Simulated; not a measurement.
# Ga_i (6-fold void) in GaN (P6_3mc), charge 0

One charge state (0) of a self-interstitial in GaN (P6_3mc), run in a cell of 72 host atoms with 1 Ga put in.

Method: plane-wave PAW DFT, r2SCAN and HSE06; relaxation and single points of a defect supercell.

### 1. Starting point

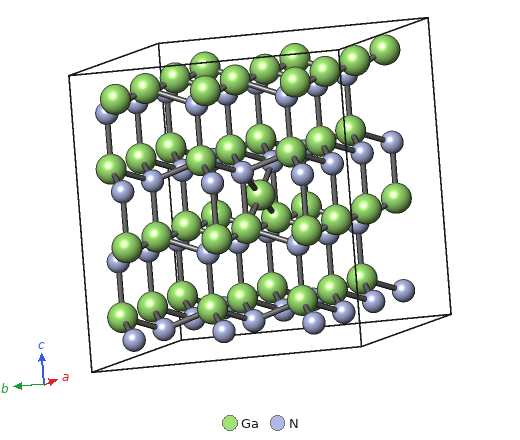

Start, viewed from a free direction; gallium green, nitrogen light blue. Some periodic images of atoms are drawn too.

The cell holds 73 atoms: 37 Ga and 36 N. Its edges and angles: a = 9.549 Å, b = 9.549 Å, c = 10.367 Å, α = 90.0°, β = 90.0°, γ = 120.0°. It derives from GaN (space group P6_3mc). Nearest the centre at fractional (0.721, 0.776, 0.344): Ga73 at 0.00 Å, N43 at 1.87 Å, Ga41 at 1.87 Å, N67 at 1.87 Å, Ga65 at 1.87 Å, N68 at 1.87 Å, Ga66 at 1.87 Å, N35 at 2.91 Å.

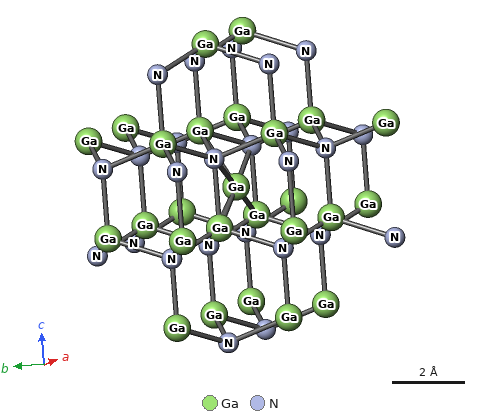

The atoms within 5 Å of the centre.

Coordinates:

```xyz
73
Lattice="9.5493 0.0000 0.0000 -4.7746 8.2699 0.0000 0.0000 0.0000 10.3672" Properties=species:S:1:pos:R:3 pbc="T T T"
Ga    1.5915    0.9189    2.5871
Ga    0.0000    1.8377    5.1789
N     1.5915    0.9189    4.5403
N     0.0000    1.8377    1.9485
Ga    1.5915    0.9189    7.7707
Ga    0.0000    1.8377   10.3625
N     1.5915    0.9189    9.7239
N     0.0000    1.8377    7.1321
Ga    0.0000    3.6755    2.5871
Ga   -1.5916    4.5944    5.1789
N     0.0000    3.6755    4.5403
N    -1.5916    4.5944    1.9485
Ga    0.0000    3.6755    7.7707
Ga   -1.5916    4.5944   10.3625
N     0.0000    3.6755    9.7239
N    -1.5916    4.5944    7.1321
Ga   -1.5916    6.4322    2.5871
Ga   -3.1831    7.3510    5.1789
N    -1.5916    6.4322    4.5403
N    -3.1831    7.3510    1.9485
Ga   -1.5916    6.4322    7.7707
Ga   -3.1831    7.3510   10.3625
N    -1.5916    6.4322    9.7239
N    -3.1831    7.3510    7.1321
Ga    4.7747    0.9189    2.5871
Ga    3.1831    1.8377    5.1789
N     4.7747    0.9189    4.5403
N     3.1831    1.8377    1.9485
Ga    4.7747    0.9189    7.7707
Ga    3.1831    1.8377   10.3625
N     4.7747    0.9189    9.7239
N     3.1831    1.8377    7.1321
Ga    3.1832    3.6755    2.5871
Ga    1.5915    4.5944    5.1789
N     3.1832    3.6755    4.5403
N     1.5915    4.5944    1.9485
Ga    3.1832    3.6755    7.7707
Ga    1.5915    4.5944   10.3625
N     3.1832    3.6755    9.7239
N     1.5915    4.5944    7.1321
Ga    1.5916    6.4322    2.5871
Ga    0.0000    7.3510    5.1789
N     1.5916    6.4322    4.5403
N     0.0000    7.3510    1.9485
Ga    1.5916    6.4322    7.7707
Ga    0.0000    7.3510   10.3625
N     1.5916    6.4322    9.7239
N     0.0000    7.3510    7.1321
Ga    7.9577    0.9189    2.5871
Ga    6.3662    1.8377    5.1789
N     7.9577    0.9189    4.5403
N     6.3662    1.8377    1.9485
Ga    7.9577    0.9189    7.7707
Ga    6.3662    1.8377   10.3625
N     7.9577    0.9189    9.7239
N     6.3662    1.8377    7.1321
Ga    6.3662    3.6755    2.5871
Ga    4.7746    4.5944    5.1789
N     6.3662    3.6755    4.5403
N     4.7746    4.5944    1.9485
Ga    6.3662    3.6755    7.7707
Ga    4.7746    4.5944   10.3625
N     6.3662    3.6755    9.7239
N     4.7746    4.5944    7.1321
Ga    4.7746    6.4322    2.5871
Ga    3.1831    7.3510    5.1789
N     4.7746    6.4322    4.5403
N     3.1831    7.3510    1.9485
Ga    4.7746    6.4322    7.7707
Ga    3.1831    7.3510   10.3625
N     4.7746    6.4322    9.7239
N     3.1831    7.3510    7.1321
Ga    3.1831    6.4134    3.5637
```

The host's dielectric constants go in as inputs: (5.84, 5.84, 6.02) for the electrons alone, (10.10, 10.10, 11.18) with the ions, computed on the host (DFPT, PBEsol).

The cell's shortest repeat is 9.5 Å.

Spin is on, and the cell's moment is fixed at 1 μB.

### 2. Geometry, r2SCAN

Each atom starts 0.05 Å or so off its site in a random direction: a symmetric start keeps its symmetry, and would miss off-centre moves and Jahn–Teller distortions. Forces are taken at one point at (¼, ¼, ¼). The electron count is odd, so at least one spin is unpaired; this run locks the moment at 1 μB.

Input file q0_M1.relax/input.yaml:

```yaml
crystal:
  lattice:
    - [3.18308641, 0.0, 0.0]
    - [-1.5915432, 2.75663369, 0.0]
    - [0.0, 0.0, 5.18358056]
  atoms:
    - { symbol: Ga, position: [0.666667, 0.333333, 0.499108] }
    - { symbol: Ga, position: [0.333333, 0.666667, 0.999108] }
    - { symbol: "N", position: [0.666667, 0.333333, 0.875892] }
    - { symbol: "N", position: [0.333333, 0.666667, 0.375892] }
  supercell: [3, 3, 2]
  defects:
    - { interstitial: { symbol: Ga, position: [0.72109, 0.775513, 0.34375] } }
basis:
  ecutwfc: 500
  xc_grid: 2
hamiltonian:
  xc: r2scan
kpoints:
  mp_grid: { grid: [1, 1, 1], shift: [0.25, 0.25, 0.25] }
magnetization:
  spin_polarized: true
  initial_magnetization: 1
  spin_locking: { lock_magnetization: hard }
scf:
  occupations: { method: fixed }
  max_iter: 60
output:
  forces: true
  charged_corrections:
    epsilon: [5.84, 5.84, 6.02]
    static_epsilon: [10.1, 10.1, 11.18]
    defect_position: [0.72109, 0.775513, 0.34375]
relax:
  f_tol: 0.02
  max_steps: 60
  random_displacement: { amplitude: 0.05, seed: 1895 }
checkpoint:
  write: "../q0_M1.relax.run"
  compress: false
  write_wavefunctions: true
  write_every: 100000
```

Command:

```console
dft run input.yaml --threads 32 --pin off --max-ram 84787MiB --backend cuda --events-out ev --progress --plain --runs-dir out --max-vram 78GiB
```

Numbers of over 12 decimals in the logs are rounded to 6 here.

Output:

```text
[... repeated set-up lines and file paths are left out, and long positions are rounded to six places ...]
Warning: This run holds its total moment fixed (magnetization.spin_locking.lock_magnetization: hard) and mixes its density by anderson or broyden (scf.mixing.algorithm, typed or taken by auto). [...]
Engine: dft, aarch64-unknown-linux-gnu
Pseudopotentials: kind: paw
Pseudopotential: Ga, paw, valence charge 13, recommended cutoff 500 eV (meta_gga), Ga.paw
Pseudopotential: N, paw, valence charge 5, recommended cutoff 500 eV (meta_gga), N.paw
Functional definition: r2SCAN
  parameter k0 = 0.174
  parameter k1 = 0.065
  parameter a1 = 4.9479
  exchange = r2scan_x(k0 = k0, k1 = k1, a1 = a1)
  correlation = r2scan_c
[...]
Crystal: 73 atoms, lattice volume = 818.710 Å³
Basis set: ecut = 500 eV, 20899 PW (Γ), exchange–correlation on 144×144×160 points (8 copies of the dense FFT grid, shifted against one another)
Bands: 404, of which v1, the nominal top of the filled ones, is band 331 counted from 1 (330 counted from 0)
Symmetry: 1 space group operations
k-points: 1
Non-local potential: Ga, projectors of the file, l = 0: 2, l = 1: 2, l = 2: 3, l = 3: 1
Non-local potential: N, projectors of the file, l = 0: 2, l = 1: 2, l = 2: 1
PAW form: soft (Blöchl's): semilocal exchange-correlation on the pseudo side does not see the compensation charge
PAW frozen core: Ga, regenerated for the run's functional (the file was generated under x = pbe(κ = 0.804, μ = 0.219515), c = pbe(β = 0.066725))
PAW frozen core: N, regenerated for the run's functional (the file was generated under x = pbe(κ = 0.804, μ = 0.219515), c = pbe(β = 0.066725))
PAW one-centre angular grid: Ga, 590 points (default); XC on 160 Gauss nodes
PAW one-centre angular grid: N, 302 points (default); XC on 160 Gauss nodes
Initial density: superposition of atomic densities (chi_scale 0.1, normalization cell, long waves kept (reshape's long-wave potential 0.23 eV rms))
Starting moments: Σ|m| = 1 μB on 73 of 73 sites
Initial wavefunctions: pseudopotential atomic-orbital guess
[...]
Functional: x = r2scan, c = r2scan; τ floored in thin density (d = 2e-4 eV/Å³)
SCF iter   1: F=—  HF=-154138.397197 eV  |Δ(HF+E_count)|=         —  Δρ=5.36e-2 (↑5.29e-2 ↓5.36e-2)  dr2=8.92e1  dr2_τ=2.77e0  dr2_m=1.14e-1  M=1.000 μB ∫|m|=1.046 μB  Hψ=2794
preconditioner: auto → Resta (q_TF=auto, 2.633 Å⁻¹)  ε∞=4.4  [insulator: Δε(μ)=1.075 eV  Ē_g=18.019 eV  n_scr=242 (ndim 8)  ℏωp=33.4 eV  f_vac=0.000  ε∞_Penn≈4.4]
spin=Collinear: Resta preconditioning applied to the charge; magnetization (m = ρ↑ − ρ↓) channel mixes plain (no charge-response kernel on spin).
SCF iter   2: F=—  HF=-154123.958107 eV  |Δ(HF+E_count)|=    1.44e1  Δρ=3.30e-2 (↑3.30e-2 ↓3.27e-2)  dr2=3.21e1  dr2_τ=1.39e-1  dr2_m=3.00e-3  M=1.000 μB ∫|m|=1.182 μB  Hψ=1553  κ⁻¹=1.0e0(r=1)
[...]
SCF iter  12: F=-154121.146275 eV  HF=-154121.146270 eV  |Δ(HF+E_count)|=   2.00e-5  Δρ=1.87e-5 (↑1.87e-5 ↓1.79e-5)  dr2=5.03e-6  dr2_τ=5.24e-8  dr2_m=4.46e-8  M=1.000 μB ∫|m|=1.147 μB  Hψ=2138
SCF 1 converged in 12 iterations: F = -154121.146275 eV  dr2 = 5.03e-6
  greatest PAW one-centre occupation: 0.996 electrons in one spin orbital (limit 2), on the Ga atom at site 72 (counted from 0), in its partial waves of l = 2
relax step   1: F+E_penalty+E_count = -154121.14627465 eV  Δ(F+E_penalty+E_count) = +0.000e0 eV  max|allowed force component| = 1.294e1 eV/Å  Δτ_max = 0.0000 Å  (12 SCF iters, dr2 threshold 1.00e-5 eV, accepted)
[... the SCF cycles and remarks between the steps are left out from here to the last step ...]
relax step   2: F+E_penalty+E_count = -154128.47638252 eV  Δ(F+E_penalty+E_count) = -7.330e0 eV  max|allowed force component| = 4.766e0 eV/Å  Δτ_max = 0.1958 Å  (10 SCF iters, dr2 threshold 1.00e-4 eV, accepted)
relax step   5: F+E_penalty+E_count = -154131.84386836 eV  Δ(F+E_penalty+E_count) = -2.838e-1 eV  max|allowed force component| = 6.608e-1 eV/Å  Δτ_max = 0.2000 Å  (8 SCF iters, dr2 threshold 1.00e-4 eV, accepted)
relax step   8: F+E_penalty+E_count = -154132.36530187 eV  Δ(F+E_penalty+E_count) = -2.155e-1 eV  max|allowed force component| = 7.544e-1 eV/Å  Δτ_max = 0.2000 Å  (9 SCF iters, dr2 threshold 5.99e-5 eV, accepted)
relax step  11: F+E_penalty+E_count = -154132.84315711 eV  Δ(F+E_penalty+E_count) = -1.300e-1 eV  max|allowed force component| = 3.049e-1 eV/Å  Δτ_max = 0.1224 Å  (8 SCF iters, dr2 threshold 4.06e-5 eV, accepted)
relax step  14: F+E_penalty+E_count = -154132.86586140 eV  Δ(F+E_penalty+E_count) = -1.857e-3 eV  max|allowed force component| = 2.352e-2 eV/Å  Δτ_max = 0.0123 Å  (8 SCF iters, dr2 threshold 6.75e-7 eV, accepted)
[...]
SCF iter   7: F=-154132.866005 eV  HF=-154132.866005 eV  |Δ(HF+E_count)|=   9.81e-9  Δρ=9.51e-7 (↑9.51e-7 ↓8.73e-7)  dr2=1.62e-8  dr2_τ=1.47e-10  dr2_m=6.29e-10  M=1.000 μB ∫|m|=1.177 μB  Hψ=2140
SCF 15 converged in 7 iterations: F = -154132.866005 eV  dr2 = 1.62e-8
relax step  15: F+E_penalty+E_count = -154132.86600548 eV  Δ(F+E_penalty+E_count) = -1.441e-4 eV  max|allowed force component| = 7.506e-3 eV/Å  Δτ_max = 0.0029 Å  (7 SCF iters, accepted)
[...]
NSCF: frozen V_eff on 1 k-points
the band table was solved once a step of the walk had ended and its energy, with any forces and stress, was formed, with the checks that follow a solve (3817 applications of the Hamiltonian). They found nothing against the state; [...]
[...]
iter 1 solved again at ethr=2.51e-12 eV; its pass at ethr=3.10e-3 eV (dr2=1.66e-8 eV) is discarded
SCF iter   1: F=—  HF=-154132.866005 eV  |Δ(HF+E_count)|=         —  Δρ=9.52e-7 (↑9.52e-7 ↓8.74e-7)  dr2=1.62e-8  dr2_τ=1.47e-10  dr2_m=6.29e-10  M=1.000 μB ∫|m|=1.177 μB  Hψ=2905
[...]
SCF iter   2: F=-154132.866005 eV  HF=-154132.866005 eV  |Δ(HF+E_count)|=   7.95e-9  Δρ=6.37e-7 (↑6.12e-7 ↓6.37e-7)  dr2=8.55e-9  dr2_τ=5.79e-11  dr2_m=2.92e-11  M=1.000 μB ∫|m|=1.177 μB  Hψ=1588
SCF 16 converged in 2 iterations: F = -154132.866005 eV  dr2 = 8.55e-9
[...]
NSCF: frozen V_eff on 1 k-points
the band table was solved once a step of the walk had ended and its energy, with any forces and stress, was formed, with the checks that follow a solve (2877 applications of the Hamiltonian). They found nothing against the state; [...]
SCF converged after 2 iterations
Stability not checked: this state was not tested for a lower state beside it, because the mixer in use, unlike msr1, does not test its closes by its own steps (another_mixer; see scf.mixing.algorithm and scf.lower_state_search)
Magnetization: 1.0000 μB (331.0000 up, 330.0000 down)
Absolute magnetization: 1.1774 μB (∫|ρ↑−ρ↓|, with the PAW one-centre terms)
Spin contamination: 0.0062 ħ² per cell (⟨S²⟩ above its minimum at these occupations)
Per-site moments (μB) at R_I (Å): [(-0.000132089, 0.797509), (4.00486789300042e-5, 0.801663), (0.00151707, 0.800869), [... 6 left out ...]
Free energy (F): -154132.866005 eV
Harris-Foulkes:  -154132.866005 eV  (|F-HF|=8.27e-9)
Internal energy: -154132.866005 eV  (E = F + TS)
E sigma→0 (E₀):  -154132.866005 eV
Fermi energy:    12.548625 (↑ 12.548625, ↓ 11.222513) eV
--- Per-component energies (eV) ---
  E_band       = -386.414966
  E_kinetic    = 9039.884635
  E_local      = -71699.503252  (includes V_loc(G=0)·N_el)
  E_nonlocal   = 17577.504636
  E_hartree    = 33172.710556
  E_xc         = -4460.377456
  E_vxc        = -5250.242292  (∫ρ·V_xc dr)
  E_paw        = -78934.841284  (= ΣΔE_a)
  E_vpaw       = -16685.996511  (= ΣTr[D̂ρ^β])
  E_aug_tail   = -0.000886  (compensation charges beyond the density's cutoff)
  E_vtau       = 286.516340  (kinetic-family band-sum trace: ∫τ·v_τ [+ j·A + Jᵃ·Aᵃ] dr)
  E_ewald      = -58803.015044
  E_core_change = -25.227910  (= ΣΔE_core)
  E_smearing   = -0.000000  (= −TS)
  E_closure    = 0.000000  (closes the sum)
  Σ components = -154132.866005   (vs F -154132.866005, Δ=0.00e0)
--- Forces (eV/Å), atoms counted from 1 ---
  atom   1  Ga    -0.00009149    -0.00005704     0.00365526
  atom   2  Ga     0.00138785    -0.00236694    -0.00140873
  [... 4 atoms left out ...]
  [... 67 more lines of this table ...]
  max |Σ_I F_I| component: 3.93e-3 eV/Å
--- Band table (eV) ---
  k-point 0 ↑: bands = ["-7.0165", "-6.7988", "-6.7425", "-6.6295", "-6.5120", "-6.4861", "-6.3946", "-6.3448", "-6.3121", "-6.2545", [... rest cut ...]
  k-point 0 ↓: bands = ["-6.9973", "-6.7833", "-6.7333", "-6.6123", "-6.4874", "-6.4755", "-6.3783", "-6.3391", "-6.2999", "-6.2401", [... rest cut ...]
--- Relaxed structure (15 steps of the walk, 15 accepted, 0 SCFs on fresh bases) ---
  F+E_penalty+E_count = -154132.86600548 eV   max|allowed force component| = 7.506e-3 eV/Å
  atoms:
    - { symbol: Ga, position: [0.223927, 0.112501, 0.247399] }
    - { symbol: Ga, position: [0.112785, 0.224804, 0.497506] }
    [... 4 atoms left out ...]
  [... 67 more lines of this table ...]
```

Elapsed: 21 s, on 1 × NVIDIA GB200 with 32 threads of Arm Neoverse V2, shared host; peak memory 2.4 GiB.

Step by step:

```csv
step,energy less that of the first step (eV),largest force component (eV/Å)
1,0.0000,12.9434
2,-7.3301,4.7661
3,-9.9823,1.7301
4,-10.4138,0.9552
5,-10.6976,0.6608
6,-10.9110,0.5706
7,-11.0036,0.3737
8,-11.2190,0.7544
9,-11.4285,1.0284
10,-11.5669,0.4553
11,-11.6969,0.3049
12,-11.7025,0.1698
13,-11.7177,0.0664
14,-11.7196,0.0235
15,-11.7197,0.0075
```

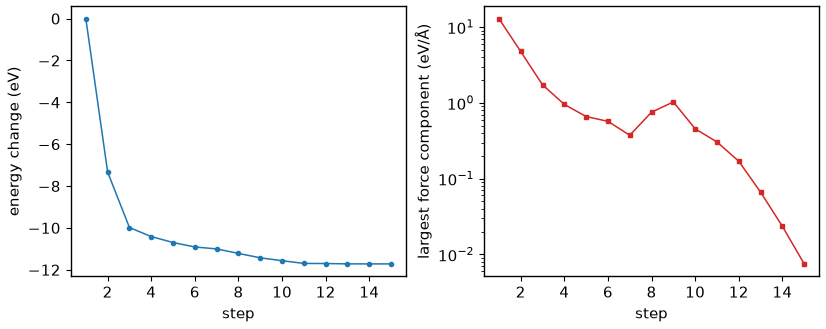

Energy and largest force along the relaxation.

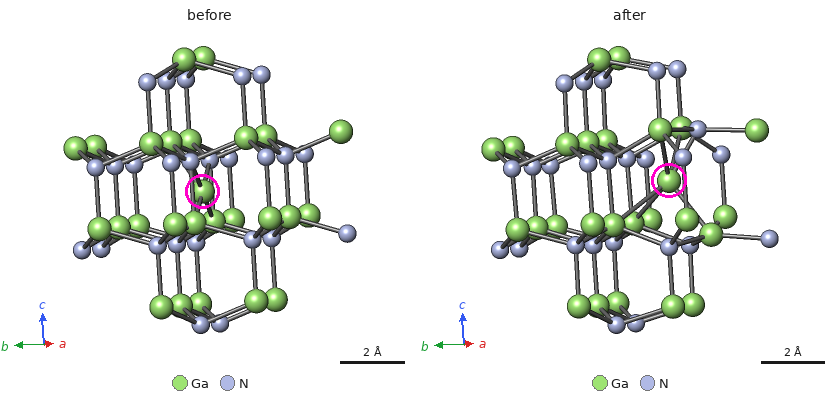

Before and after: the atoms that start within 5 Å of the centre. Ga73, which moves most, is ringed if it is among them.

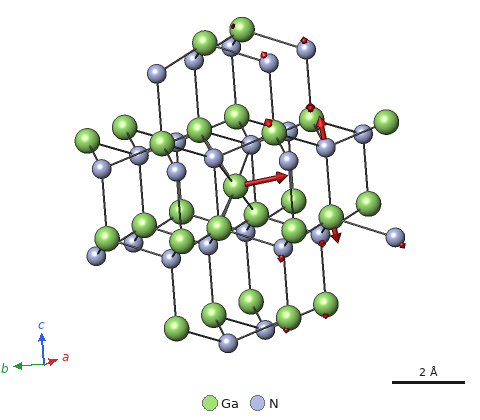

Displacements in the relaxation from the typed sites near the centre, scaled, the mean shift taken out; the longest in the cell stands for 1.61 Å.

The atoms that moved most (Å, from the sites as typed, ahead of the random displacement, the mean shift of all atoms taken out):

| atom | dx | dy | dz | length |
| --- | --- | --- | --- | --- |
| Ga73 | -0.003 | -1.590 | 0.247 | 1.609 |
| N35 | 0.005 | 0.113 | 0.847 | 0.854 |
| Ga33 | -0.013 | -0.112 | -0.570 | 0.581 |
| Ga58 | 0.215 | 0.079 | 0.275 | 0.358 |
| Ga34 | -0.216 | 0.061 | 0.274 | 0.354 |
| N36 | -0.116 | 0.027 | -0.235 | 0.263 |
| N60 | 0.108 | 0.016 | -0.225 | 0.250 |
| N64 | 0.112 | 0.071 | 0.201 | 0.241 |

The largest force component ends at 0.0075 eV/Å, within the tolerance of 0.02 eV/Å. The energy fell by 11.72 eV, counted from the randomly displaced start.

Neighbours of Ga73 at the end:

| atom | distance (Å) |
| --- | --- |
| N35 | 1.885 |
| Ga33 | 2.192 |
| N43 | 2.420 |
| Ga34 | 2.446 |
| Ga58 | 2.449 |
| N67 | 2.453 |
| Ga65 | 2.570 |
| Ga41 | 2.583 |

(Continued in part 2 of 2.)

[Logs are printed without paths, hosts, clocks, repeated set-up lines and the standing remarks that a program may print on its own settings, such as how far it seeks lower states.]

[Hosts, paths, dates, database ids (printed as entryN), source tags and the programs' standing remarks are cut or masked in the printed files.]

[A defect's name tells the site on which it was built; relaxed atoms can leave that site.]

[For some hosts the program warned that the k-mesh of the response run may be too coarse for force constants and the static dielectric constant; such warnings are not shown here.]
